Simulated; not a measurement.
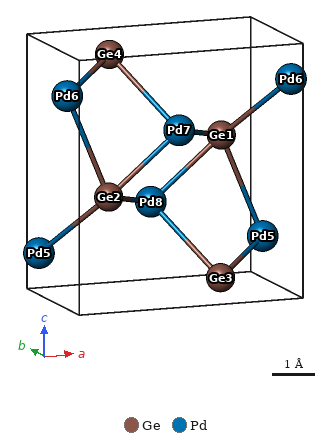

Fig. 1: The structure as given in the input (ball-and-stick view of the cell of the calculation, seen slightly off an axis; atoms are numbered from 1 in the order of the input). An atom can appear more than once, as a periodic image.

## Geometry relaxation, with input and output: GePd (part 1 of 2)

- system: GePd (Pnma, 8 atoms in the cell)
- method: DFT PBEsol, scalar-relativistic, plane waves, PAW, no spin polarisation

The structure derives from an entry of the Crystallography Open Database. Figures and captions count atoms from 1; the log counts them from 0 in places.

**Input file**
```yaml
crystal:
  lattice:
    - [5.782, 0.0, 0.0]
    - [0.0, 3.481, 0.0]
    - [0.0, 0.0, 6.259]
  atoms:
    - { symbol: Ge, position: [0.81, 0.75, 0.575] }
    - { symbol: Ge, position: [0.19, 0.25, 0.425] }
    - { symbol: Ge, position: [0.69, 0.25, 0.075] }
    - { symbol: Ge, position: [0.31, 0.75, 0.925] }
    - { symbol: Pd, position: [0.995, 0.75, 0.166] }
    - { symbol: Pd, position: [0.005, 0.25, 0.834] }
    - { symbol: Pd, position: [0.505, 0.25, 0.666] }
    - { symbol: Pd, position: [0.495, 0.75, 0.334] }
basis:
  ecutwfc: 420
kpoints:
  mp_grid: { grid: [4, 6, 4] }
hamiltonian:
  xc: pbesol
scf:
  occupations: { method: gaussian, width: 0.1 }
output:
  forces: true
  stress: true
  eigenvalues: true
relax:
  adjacent_minimum: "off"
  f_tol: 0.05
  max_steps: 80
  cell: { stress_tol: 0.5 }
```

Launched with:
```bash
dft run input.yaml --threads 2 --pin off --max-ram 5120MiB --backend cpu --events-out ev --progress --plain --runs-dir out
```

**What the program printed**
```
Engine: dft, x86_64-unknown-linux-gnu
Pseudopotentials: kind: paw
Pseudopotential: Ge, paw, valence charge 14, recommended cutoff 420 eV (normal), Ge.paw
Pseudopotential: Pd, paw, valence charge 18, recommended cutoff 420 eV (normal), Pd.paw
Functional definition: PBEsol
  exchange = pbesol_x
  correlation = pbesol_c
Crystal: 8 atoms, lattice volume = 125.976 Å³
Basis set: ecut = 420 eV, 2453 PW (Γ), exchange–correlation on 80×48×90 points (8 copies of the dense FFT grid, shifted against one another)
Bands: 77, of which v1, the nominal top of the filled ones, is band 64 counted from 1 (63 counted from 0)
Symmetry: 8 space group operations
Space group: Pnma (ITA 62), of the structure as read, at distance tolerance 5.0e-5 Å
k-points: 36 of 96
Non-local potential: Ge, projectors of the file, l = 0: 2, l = 1: 2, l = 2: 3, l = 3: 1
Non-local potential: Pd, projectors of the file, l = 0: 2, l = 1: 2, l = 2: 2, l = 3: 1
PAW form: soft (Blöchl's): semilocal exchange-correlation on the pseudo side does not see the compensation charge
PAW frozen core: Ge, regenerated for the run's functional, and the local potential with it (the file was generated under x = pbe(κ = 0.804, μ = 0.2195149727645171), c = pbe(β = 0.06672455060314922))
PAW frozen core: Pd, regenerated for the run's functional, and the local potential with it (the file was generated under x = pbe(κ = 0.804, μ = 0.2195149727645171), c = pbe(β = 0.06672455060314922))
PAW one-centre angular grid: Ge, 590 points (default); XC on 64 Gauss nodes
PAW one-centre angular grid: Pd, 590 points (default); XC on 64 Gauss nodes
Initial density: superposition of atomic densities (neutral atoms: chi_scale 0, normalization atom), corrected by the library's trained network
Initial wavefunctions: pseudopotential atomic-orbital guess
Functional: x = pbesol(κ = 0.804, μ = 0.12345679012345678), c = pbesol(β = 0.046)
SCF iter   1: F=—  HF=-44644.050310 eV  |F-HF|=—  |Δ(HF+E_count)|=         —  Δρ=8.04e-3  dr2=7.89e-2  ethr=1.77e-3  ⟨swp⟩=5.7  Hψ=9872  notcnv=0  defer=7
preconditioner: auto → Kerker (q_TF=auto, 2.736 Å⁻¹)  [metal: Δε(μ)=0.082 eV  Ē_g=17.315 eV  σ=0.100 eV  W_gap=0.42  n_scr=42 (ndim 8)  ℏωp=32.4 eV  f_vac=0.000  D(μ)=0.69/eV (n_scr^D=0)]
SCF iter   2: F=—  HF=-44644.035466 eV  |F-HF|=—  |Δ(HF+E_count)|=   1.48e-2  Δρ=3.17e-3  dr2=1.26e-2  ethr=6.17e-5  ⟨swp⟩=2.3  Hψ=5099  notcnv=0  defer=12
SCF iter   3: F=—  HF=-44644.033273 eV  |F-HF|=—  |Δ(HF+E_count)|=   2.19e-3  Δρ=7.94e-4  dr2=6.10e-4  ethr=9.85e-6  ⟨swp⟩=2.0  Hψ=3261  notcnv=0  defer=12
SCF iter   4: F=—  HF=-44644.033153 eV  |F-HF|=—  |Δ(HF+E_count)|=   1.20e-4  Δρ=2.98e-4  dr2=1.15e-4  ethr=4.77e-7  ⟨swp⟩=2.1  Hψ=3474  notcnv=0  defer=12
SCF iter   5: F=—  HF=-44644.033133 eV  |F-HF|=—  |Δ(HF+E_count)|=   2.06e-5  Δρ=9.64e-5  dr2=1.32e-5  ethr=8.96e-8  ⟨swp⟩=2.4  Hψ=4480  notcnv=0  defer=12
SCF iter   6: F=—  HF=-44644.033171 eV  |F-HF|=—  |Δ(HF+E_count)|=   3.86e-5  Δρ=2.27e-5  dr2=6.22e-7  ethr=1.03e-8  ⟨swp⟩=2.0  Hψ=3223  notcnv=0  defer=12
SCF iter   7: F=-44644.033172 eV  HF=-44644.033172 eV  |F-HF|=4.29e-10  |Δ(HF+E_count)|=   4.03e-8  Δρ=4.86e-6  dr2=2.88e-8  ethr=7.81e-11  ⟨swp⟩=8.4  Hψ=10423  notcnv=0
SCF 1 converged in 7 iterations: F = -44644.033172 eV  dr2 = 2.88e-8
  greatest PAW one-centre occupation: 0.999 electrons in one spin orbital (limit 2), on the Pd atom at site 5 (counted from 0), in its partial waves of l = 0
relax step   1: F+E_penalty+E_count = -44644.03317151 eV  Δ(F+E_penalty+E_count) = +0.000e0 eV  max|allowed force component| = 2.300e0 eV/Å  Δτ_max = 0.0000 Å  P = +3.569 GPa  Ω = 125.976 Å³  (7 SCF iters, dr2 threshold 1.00e-7 eV, accepted)
Crystal: 8 atoms, lattice volume = 125.523 Å³
Basis set: ecut = 420 eV, 2437 PW (Γ), exchange–correlation on 80×48×90 points (8 copies of the dense FFT grid, shifted against one another)
Initial density: handed on by an earlier stage of this run
Initial wavefunctions: those handed on with the density
iter 1 solved again at ethr=3.19e-4 eV; its pass at ethr=3.10e-3 eV (dr2=4.08e-1 eV) is discarded
SCF iter   1: F=—  HF=-44644.802199 eV  |F-HF|=—  |Δ(HF+E_count)|=         —  Δρ=2.41e-2  dr2=4.08e-1  ethr=3.19e-4  ⟨swp⟩=1.8  Hψ=11794  notcnv=0
preconditioner: auto → Resta (q_TF=auto, 2.737 Å⁻¹)  ε∞=4.5  [insulator: Δε(μ)=0.177 eV  Ē_g=17.413 eV  σ=0.100 eV  W_gap=0.78  n_scr=42 (ndim 8)  ℏωp=32.5 eV  f_vac=0.000  D(μ)=0.75/eV (n_scr^D=2)  ε∞_Penn≈4.5]
SCF iter   2: F=—  HF=-44644.707080 eV  |F-HF|=—  |Δ(HF+E_count)|=   9.51e-2  Δρ=1.25e-2  dr2=8.83e-2  ethr=3.19e-4  ⟨swp⟩=2.0  Hψ=3733  notcnv=0
SCF iter   3: F=—  HF=-44644.684610 eV  |F-HF|=—  |Δ(HF+E_count)|=   2.25e-2  Δρ=1.65e-3  dr2=1.92e-3  ethr=6.90e-5  ⟨swp⟩=2.0  Hψ=3670  notcnv=0
SCF iter   4: F=—  HF=-44644.684516 eV  |F-HF|=—  |Δ(HF+E_count)|=   9.39e-5  Δρ=3.44e-4  dr2=1.07e-4  ethr=1.50e-6  ⟨swp⟩=2.1  Hψ=3792  notcnv=0
SCF iter   5: F=—  HF=-44644.684530 eV  |F-HF|=—  |Δ(HF+E_count)|=   1.44e-5  Δρ=9.12e-5  dr2=8.48e-6  ethr=8.38e-8  ⟨swp⟩=2.0  Hψ=4885  notcnv=0
SCF iter   6: F=-44644.684529 eV  HF=-44644.684530 eV  |F-HF|=6.21e-7  |Δ(HF+E_count)|=   7.15e-8  Δρ=1.96e-5  dr2=4.43e-7  ethr=6.25e-10  ⟨swp⟩=6.3  Hψ=10924  notcnv=0
SCF 2 converged in 6 iterations: F = -44644.684529 eV  dr2 = 4.43e-7
  greatest PAW one-centre occupation: 0.999 electrons in one spin orbital (limit 2), on the Pd atom at site 7 (counted from 0), in its partial waves of l = 0
relax step   2: F+E_penalty+E_count = -44644.68452941 eV  Δ(F+E_penalty+E_count) = -6.514e-1 eV  max|allowed force component| = 2.833e-1 eV/Å  Δτ_max = 0.1490 Å  P = +1.515 GPa  Ω = 125.523 Å³  energy of the carried Pulay correction = +1.390e-4 eV  (6 SCF iters, dr2 threshold 8.00e-7 eV, accepted)
Crystal: 8 atoms, lattice volume = 126.800 Å³
Basis set: ecut = 420 eV, 2469 PW (Γ), exchange–correlation on 80×48×90 points (8 copies of the dense FFT grid, shifted against one another)
iter 1 solved again at ethr=7.67e-6 eV; its pass at ethr=3.10e-3 eV (dr2=9.81e-3 eV) is discarded
SCF iter   1: F=—  HF=-44644.735198 eV  |F-HF|=—  |Δ(HF+E_count)|=         —  Δρ=2.92e-3  dr2=1.00e-2  ethr=7.67e-6  ⟨swp⟩=1.9  Hψ=14204  notcnv=0
preconditioner: auto → Resta (q_TF=auto, 2.733 Å⁻¹)  ε∞=4.5  [insulator: Δε(μ)=0.267 eV  Ē_g=17.341 eV  σ=0.100 eV  W_gap=0.94  n_scr=42 (ndim 8)  ℏωp=32.3 eV  f_vac=0.000  D(μ)=0.40/eV (n_scr^D=0)  ε∞_Penn≈4.5]
SCF iter   2: F=—  HF=-44644.733496 eV  |F-HF|=—  |Δ(HF+E_count)|=   1.70e-3  Δρ=1.45e-3  dr2=2.30e-3  ethr=7.67e-6  ⟨swp⟩=1.0  Hψ=2772  notcnv=0
SCF iter   3: F=—  HF=-44644.733021 eV  |F-HF|=—  |Δ(HF+E_count)|=   4.75e-4  Δρ=2.46e-4  dr2=9.97e-5  ethr=1.80e-6  ⟨swp⟩=2.6  Hψ=4194  notcnv=0
SCF iter   4: F=—  HF=-44644.733020 eV  |F-HF|=—  |Δ(HF+E_count)|=   7.95e-7  Δρ=5.80e-5  dr2=2.80e-6  ethr=7.79e-8  ⟨swp⟩=2.0  Hψ=4473  notcnv=0
iter 5 did not close the SCF: its close was put off for the readings that it lacked (scf_convergence_deferred on its scf_iter line)
SCF iter   5: F=-44644.733017 eV  HF=-44644.733018 eV  |F-HF|=5.83e-7  |Δ(HF+E_count)|=   2.32e-6  Δρ=2.36e-5  dr2=4.35e-7  ethr=2.19e-9  ⟨swp⟩=2.0  Hψ=4370  notcnv=0
SCF iter   6: F=-44644.733018 eV  HF=-44644.733018 eV  |F-HF|=1.24e-10  |Δ(HF+E_count)|=   2.31e-7  Δρ=6.82e-6  dr2=4.61e-8  ethr=3.40e-10  ⟨swp⟩=2.1  Hψ=9725  notcnv=0
SCF 3 converged in 6 iterations: F = -44644.733018 eV  dr2 = 4.61e-8
relax step   3: F+E_penalty+E_count = -44644.73301781 eV  Δ(F+E_penalty+E_count) = -4.849e-2 eV  max|allowed force component| = 1.023e-1 eV/Å  Δτ_max = 0.0196 Å  P = -0.377 GPa  Ω = 126.800 Å³  energy of the carried Pulay correction = -2.521e-4 eV  (6 SCF iters, dr2 threshold 8.00e-7 eV, accepted)
Crystal: 8 atoms, lattice volume = 126.199 Å³
Basis set: ecut = 420 eV, 2473 PW (Γ), exchange–correlation on 80×48×90 points (8 copies of the dense FFT grid, shifted against one another)
iter 1 solved again at ethr=2.77e-6 eV; its pass at ethr=3.10e-3 eV (dr2=3.55e-3 eV) is discarded
SCF iter   1: F=—  HF=-44644.739856 eV  |F-HF|=—  |Δ(HF+E_count)|=         —  Δρ=1.67e-3  dr2=3.36e-3  ethr=2.77e-6  ⟨swp⟩=1.9  Hψ=12666  notcnv=0
preconditioner: auto → Resta (q_TF=auto, 2.735 Å⁻¹)  ε∞=4.5  [insulator: Δε(μ)=0.270 eV  Ē_g=17.370 eV  σ=0.100 eV  W_gap=0.94  n_scr=42 (ndim 8)  ℏωp=32.4 eV  f_vac=0.000  D(μ)=0.36/eV (n_scr^D=0)  ε∞_Penn≈4.5]
SCF iter   2: F=—  HF=-44644.739241 eV  |F-HF|=—  |Δ(HF+E_count)|=   6.15e-4  Δρ=8.20e-4  dr2=7.29e-4  ethr=2.63e-6  ⟨swp⟩=1.0  Hψ=2773  notcnv=0
SCF iter   3: F=—  HF=-44644.739139 eV  |F-HF|=—  |Δ(HF+E_count)|=   1.02e-4  Δρ=1.32e-4  dr2=1.85e-5  ethr=5.69e-7  ⟨swp⟩=2.0  Hψ=3613  notcnv=0
SCF iter   4: F=—  HF=-44644.739137 eV  |F-HF|=—  |Δ(HF+E_count)|=   1.64e-6  Δρ=3.71e-5  dr2=9.52e-7  ethr=1.44e-8  ⟨swp⟩=2.0  Hψ=4487  notcnv=0
iter 5 did not close the SCF: its close was put off for the readings that it lacked (scf_convergence_deferred on its scf_iter line)
SCF iter   5: F=-44644.739136 eV  HF=-44644.739136 eV  |F-HF|=1.57e-7  |Δ(HF+E_count)|=   9.20e-7  Δρ=1.32e-5  dr2=1.50e-7  ethr=7.43e-10  ⟨swp⟩=2.0  Hψ=4458  notcnv=0
SCF iter   6: F=-44644.739136 eV  HF=-44644.739136 eV  |F-HF|=2.30e-9  |Δ(HF+E_count)|=   5.48e-8  Δρ=4.20e-6  dr2=1.50e-8  ethr=1.17e-10  ⟨swp⟩=2.0  Hψ=8008  notcnv=0
SCF 4 converged in 6 iterations: F = -44644.739136 eV  dr2 = 1.50e-8
relax step   4: F+E_penalty+E_count = -44644.73913636 eV  Δ(F+E_penalty+E_count) = -6.119e-3 eV  max|allowed force component| = 1.715e-2 eV/Å  Δτ_max = 0.0149 Å  P = +0.239 GPa  Ω = 126.199 Å³  energy of the carried Pulay correction = -6.832e-5 eV  (6 SCF iters, dr2 threshold 8.00e-7 eV, accepted)
Initial wavefunctions: pseudopotential atomic-orbital guess (no wavefunctions were taken with the density)
iter 1 solved again at ethr=1.76e-8 eV; its pass at ethr=3.10e-3 eV (dr2=2.26e-5 eV) is discarded
SCF iter   1: F=—  HF=-44644.738969 eV  |F-HF|=—  |Δ(HF+E_count)|=         —  Δρ=3.51e-4  dr2=3.25e-6  ethr=1.76e-8  ⟨swp⟩=3.7  Hψ=16566  notcnv=0
preconditioner: auto → Resta (q_TF=auto, 2.735 Å⁻¹)  ε∞=4.5  [insulator: Δε(μ)=0.271 eV  Ē_g=17.368 eV  σ=0.100 eV  W_gap=0.94  n_scr=42 (ndim 8)  ℏωp=32.4 eV  f_vac=0.000  D(μ)=0.36/eV (n_scr^D=0)  ε∞_Penn≈4.5]
SCF iter   2: F=—  HF=-44644.739178 eV  |F-HF|=—  |Δ(HF+E_count)|=   2.09e-4  Δρ=1.78e-4  dr2=8.35e-7  ethr=2.54e-9  ⟨swp⟩=1.0  Hψ=2772  notcnv=0
iter 3 did not close the SCF: its close was put off for the readings that it lacked (scf_convergence_deferred on its scf_iter line)
SCF iter   3: F=-44644.739223 eV  HF=-44644.739223 eV  |F-HF|=3.46e-9  |Δ(HF+E_count)|=   4.50e-5  Δρ=1.35e-6  dr2=9.37e-10  ethr=6.52e-10  ⟨swp⟩=1.0  Hψ=2772  notcnv=0
iter 4 did not close the SCF: its close was put off for the readings that it lacked (scf_convergence_deferred on its scf_iter line)
SCF iter   4: F=-44644.739223 eV  HF=-44644.739223 eV  |F-HF|=8.73e-11  |Δ(HF+E_count)|=   1.63e-9  Δρ=4.65e-7  dr2=2.03e-10  ethr=1.00e-12  ⟨swp⟩=2.0  Hψ=4497  notcnv=0
iter 5 did not close the SCF: its close was put off for the readings that it lacked (scf_convergence_deferred on its scf_iter line)
SCF iter   5: F=-44644.739223 eV  HF=-44644.739223 eV  |F-HF|=1.46e-11  |Δ(HF+E_count)|=  2.91e-11  Δρ=1.78e-7  dr2=4.01e-11  ethr=1.00e-12  ⟨swp⟩=1.0  Hψ=2772  notcnv=0
iter 6 did not close the SCF: its close was put off for the readings that it lacked (scf_convergence_deferred on its scf_iter line)
SCF iter   6: F=-44644.739223 eV  HF=-44644.739223 eV  |F-HF|=1.46e-11  |Δ(HF+E_count)|=    0.00e0  Δρ=3.81e-8  dr2=1.41e-12  ethr=1.00e-12  ⟨swp⟩=1.0  Hψ=2772  notcnv=0
SCF iter   7: F=-44644.739223 eV  HF=-44644.739223 eV  |F-HF|=7.28e-12  |Δ(HF+E_count)|=    0.00e0  Δρ=9.17e-9  dr2=9.69e-14  ethr=1.00e-12  ⟨swp⟩=1.0  Hψ=5688  notcnv=0
SCF 5 converged in 7 iterations: F = -44644.739223 eV  dr2 = 9.69e-14
relax step   5: F+E_penalty+E_count = -44644.73922295 eV  Δ(F+E_penalty+E_count) = -8.660e-5 eV  max|allowed force component| = 1.718e-2 eV/Å  Δτ_max = 0.0000 Å  P = +0.238 GPa  Ω = 126.199 Å³  stress off target by 3.94e-1 GPa  SCF on the basis re-selected at this cell (its energy is not comparable with the rows above)  (7 SCF iters)
```

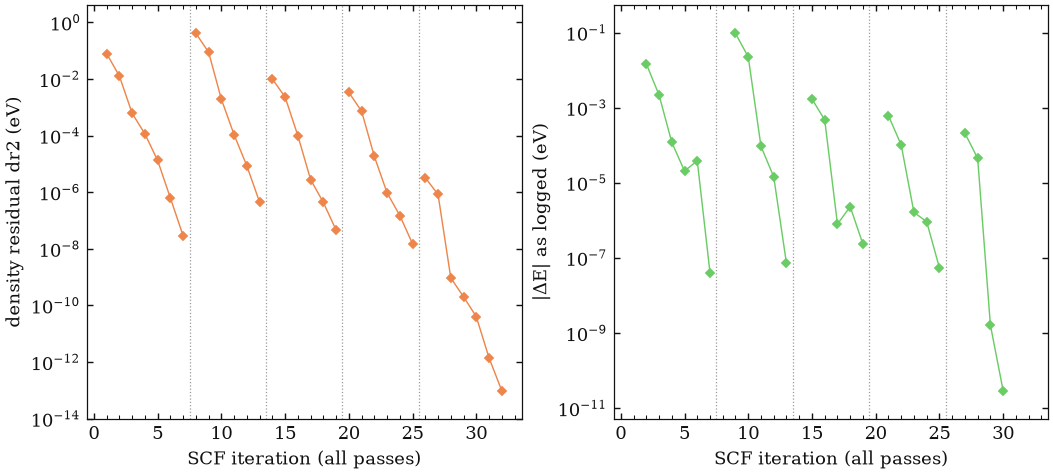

Fig. 2: Convergence of the self-consistent field: density residual dr2 and size of the energy change against the SCF iteration. The dotted lines part the SCF passes of the relaxation: geometry steps, rejected trials and re-solves on a re-selected basis. The 5 passes take 6 to 7 iterations each, 32 in all.

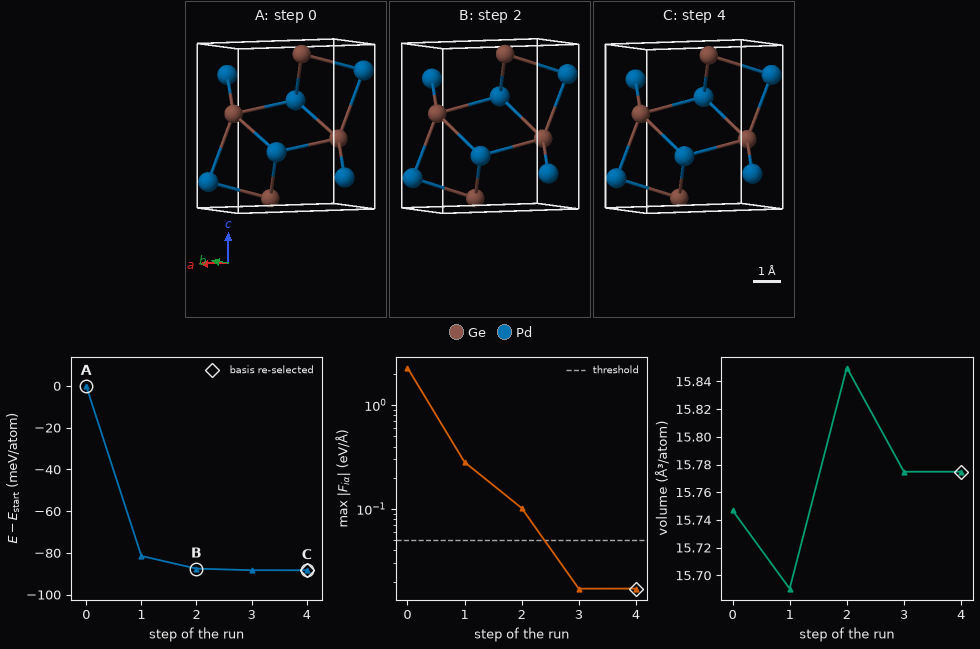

Fig. 3: Frames of the relaxation (ball-and-stick view of the cell of the calculation, seen at an oblique angle) above the curves, on which the letters mark them (the first geometry is step 0 here and step 1 in the log).

A run of the PBEsol cell relaxation behind this (8 atoms in its input) needed 30 s of wall time on 2 threads of virtual AMD Turin (Zen 5), with a peak memory of 0.65 GiB. The host was shared, so the time is rough. The program was a development build.
